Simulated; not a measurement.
Single-point calculation of In

In (P6₃/mmc, 2 atoms in the cell), computed with DFT PBE, scalar-relativistic, plane waves, PAW, no spin polarisation.

The structure derives from a Materials Project entry. Figures and captions count atoms from 1; the log counts them from 0 in places.

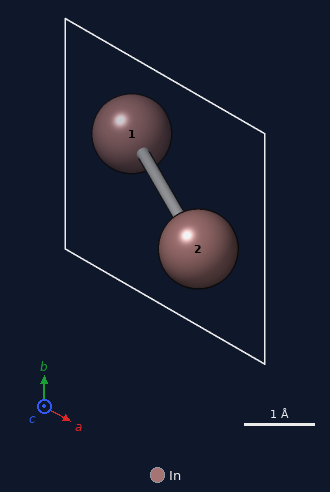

The structure as given in the input (ball-and-stick view of the cell of the calculation, along the c axis; atoms are numbered from 1 in the order of the input).

Input file
```yaml
crystal:
  lattice:
    - [3.335484782, 0.0, 0.0]
    - [-1.667742391, 2.8886145552, 0.0]
    - [0.0, 0.0, 5.50914292]
  atoms:
    - { symbol: In, position: [0.33333333, 0.66666667, 0.25] }
    - { symbol: In, position: [0.66666667, 0.33333333, 0.75] }
basis:
  ecutwfc: 500
  fft_grid_basis: typed
kpoints:
  mp_grid: { grid: [12, 12, 6] }
hamiltonian:
  xc: pbe
  pseudopotentials: { kind: paw }
scf:
  occupations: { method: gaussian, width: 0.05 }
  n_extra_bands: 6
output:
  forces: true
  stress: false
  eigenvalues: true
  bader: false
  write_density: false
  volumetric_format: npy
  band_densities:
    - { e_range: [-0.25, 0.25] }
    - { e_range: [-1.2, 0.0] }
    - { e_range: [0.0, 1.2] }
    - { e_range: [-9.46, -6.29] }
    - { e_range: [-6.29, -3.15] }
    - { e_range: [-14.84, -14.25] }
  dos:
    e_range: [-30, 8]
    de: 0.02
    method: { smearing: { sigma: 0.03, scheme: gaussian } }
    projected: { site_lists: { In: [In] } }
checkpoint:
  read: start.run
  write: ck
  compress: false
  write_wavefunctions: false
  write_every: 100000
```

Run as:
```bash
dft run input.yaml --threads 1 --pin off --max-ram 2560MiB --backend cpu --events-out ev --progress --plain --runs-dir out
```

The program's output
```
scf.n_extra_bands = 6 over 13 filled bands (N_el = 26.0): the run solves 19 bands
Engine: dft, aarch64-unknown-linux-gnu
Pseudopotentials: kind: paw
Pseudopotential: In, paw, valence charge 13, recommended cutoff 420 eV (normal), In.paw
Functional definition: PBE
  parameter kappa = 0.804
  parameter beta = 0.06672455060314922
  exchange = pbe_x(kappa = kappa, mu = beta*pi^2/3)
  correlation = pbe_c(beta = beta)
Crystal: 2 atoms, lattice volume = 53.080 Å³
Basis set: ecut = 500 eV, 1317 PW (Γ), exchange–correlation on 50×50×90 points (8 copies of the dense FFT grid, shifted against one another)
Bands: 19, of which v1, the nominal top of the filled ones, is band 13 counted from 1 (12 counted from 0)
Symmetry: 24 space group operations
Space group: P63/mmc (ITA 194), of the structure as read, at distance tolerance 3.8e-5 Å
k-points: 76 of 864
Non-local potential: In, projectors of the file, l = 0: 2, l = 1: 2, l = 2: 2, l = 3: 2
PAW form: soft (Blöchl's): semilocal exchange-correlation on the pseudo side does not see the compensation charge
PAW one-centre angular grid: In, 590 points (default); XC on 64 Gauss nodes
Initial density: read from a saved state, or passed on in memory by an earlier SCF of this step, an earlier step, the calling program or the single point that the run made first
Stability of the state it starts from, as read at its close in the unpolarized treatment: not read negative (Ritz values of 1 − χ₀K, real part plus size of imaginary part, from 0.93 to 1.0, by its mixing steps under the symmetry group of the SCF that read it)
Initial wavefunctions: pseudopotential atomic-orbital guess
Functional: x = pbe(κ = 0.804, μ = 0.2195149727645171), c = pbe(β = 0.06672455060314922)
iter 1 solved again at ethr=1.04e-7 eV; its pass at ethr=3.10e-3 eV (dr2=2.69e-5 eV) is discarded
SCF iter   1: F=—  HF=-11195.671442 eV  |F-HF|=—  |Δ(HF+E_count)|=         —  Δρ=1.84e-5  dr2=9.92e-8  ethr=1.04e-7  ⟨swp⟩=3.2  Hψ=11495  notcnv=0
preconditioner: auto → Kerker (q_TF=auto, 2.422 Å⁻¹)  [metal: Δε(μ)=0.014 eV  Ē_g=17.361 eV  σ=0.050 eV  W_gap=0.16  n_scr=10 (ndim 8)  ℏωp=26.0 eV  f_vac=0.000  D(μ)=0.98/eV (n_scr^D=2)]
SCF iter   2: F=-11195.671442 eV  HF=-11195.671442 eV  |F-HF|=8.90e-9  |Δ(HF+E_count)|=   3.36e-8  Δρ=5.60e-6  dr2=8.58e-9  ethr=3.82e-10  ⟨swp⟩=6.2  Hψ=7039  notcnv=0
SCF 1 converged in 2 iterations: F = -11195.671442 eV  dr2 = 8.58e-9
  greatest PAW one-centre occupation: 0.982 electrons in one spin orbital (limit 2), on the In atom at site 1 (counted from 0), in its partial waves of l = 2
SCF converged after 2 iterations
Free energy (F): -11195.671442 eV
Harris-Foulkes:  -11195.671442 eV  (|F-HF|=8.90e-9)
Internal energy: -11195.670211 eV  (E = F + TS)
E sigma→0 (E₀):  -11195.670827 eV
Entropy (-TS):   -0.001230 eV (-0.615 meV/atom)
Fermi energy:    10.052866 eV
--- Per-component energies (eV) ---
  E_band       = -51.534155
  E_kinetic    = 482.728214
  E_local      = -2167.284773  (includes V_loc(G=0)·N_el)
  E_nonlocal   = 731.864571
  E_hartree    = 849.345088
  E_xc         = -432.088651
  E_vxc        = -200.037388  (∫ρ·V_xc dr)
  E_paw        = -8303.986850  (= ΣΔE_a)
  E_vpaw       = -597.499780  (= ΣTr[D̂ρ^β])
  E_aug_tail   = 0.000016  (compensation charges beyond the density's cutoff)
  E_ewald      = -2356.247827
  E_smearing   = -0.001230  (= −TS)
  E_closure    = 0.000000  (closes the sum)
  Σ components = -11195.671442   (vs F -11195.671442, Δ=0.00e0)
--- Forces (eV/Å), atoms counted from 1 ---
  atom   1  In     0.00000000    -0.00000000     0.00000000
  atom   2  In    -0.00000000     0.00000000     0.00000000
  max |Σ_I F_I| component: 4.63e-18 eV/Å
--- Band table (eV; the first three rows and the last of 76) ---
  k-point 0: bands = ["-4.6260", "-4.5717", "-4.5406", "-4.5406", "-4.5141", "-4.5141", "-4.4452", "-4.4452", "-4.2674", "-4.2674", "0.6115", "5.6234", "6.7059", "18.4462", "18.4462", "20.2521", "20.2521", "20.3517", "20.9411"]
  k-point 1: bands = ["-4.6204", "-4.5729", "-4.5493", "-4.5493", "-4.5210", "-4.5210", "-4.4228", "-4.4228", "-4.2742", "-4.2742", "0.7597", "4.3869", "8.2356", "18.4871", "18.5737", "18.5737", "20.1871", "20.1871", "21.0101"]
  k-point 2: bands = ["-4.6062", "-4.5783", "-4.5574", "-4.5574", "-4.5372", "-4.5372", "-4.3773", "-4.3773", "-4.2953", "-4.2953", "1.2084", "3.0312", "10.4663", "15.6919", "18.9341", "18.9341", "19.9250", "19.9250", "21.0963"]
  k-point 75: bands = ["-4.6082", "-4.6082", "-4.4887", "-4.4887", "-4.4182", "-4.4182", "-4.4045", "-4.4045", "-4.2590", "-4.2590", "7.6509", "7.6509", "8.7470", "8.7470", "9.6817", "9.6817", "17.4118", "17.4118", "20.3272"]
--- Band densities, each state counted as filled ---
  window                                       electrons  max residual (eV)  cut levels
  e_range: [-0.25, 0.25]                        0.576389             4.9e-4           0
  e_range: [-1.2, 0]                            1.134259             2.4e-6           0
  e_range: [0, 1.2]                             1.275463             4.9e-4           0
  e_range: [-9.46, -6.29]                       1.215278             1.9e-6           0
  e_range: [-6.29, -3.15]                       2.217593             2.3e-6           0
  e_range: [-14.84, -14.25]                    20.000000             2.4e-6           0
```

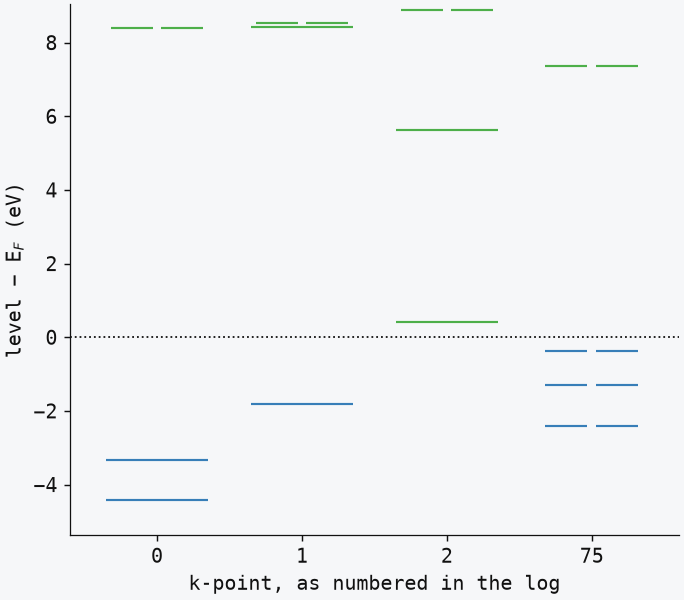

Kohn–Sham levels near the Fermi level (dotted) at the few k-points that the log prints; levels within 0.02 eV of each other stand side by side. The system is metallic on the full mesh.

Key numbers

- outcome: converged
- space group (tolerance 0.01 Å): P6₃/mmc (194)
- electrons treated: 26
- free energy: −11195.6714 eV
- Fermi energy: 10.053 eV
- gap on the k-point mesh: none (metallic)
- largest force (length of the vector): under 0.001 eV/Å
- hardware: 1 thread of Arm Neoverse N1, 98 GiB of memory available, shared host
- wall time: 9.1 s
- peak memory: 0.35 GiB
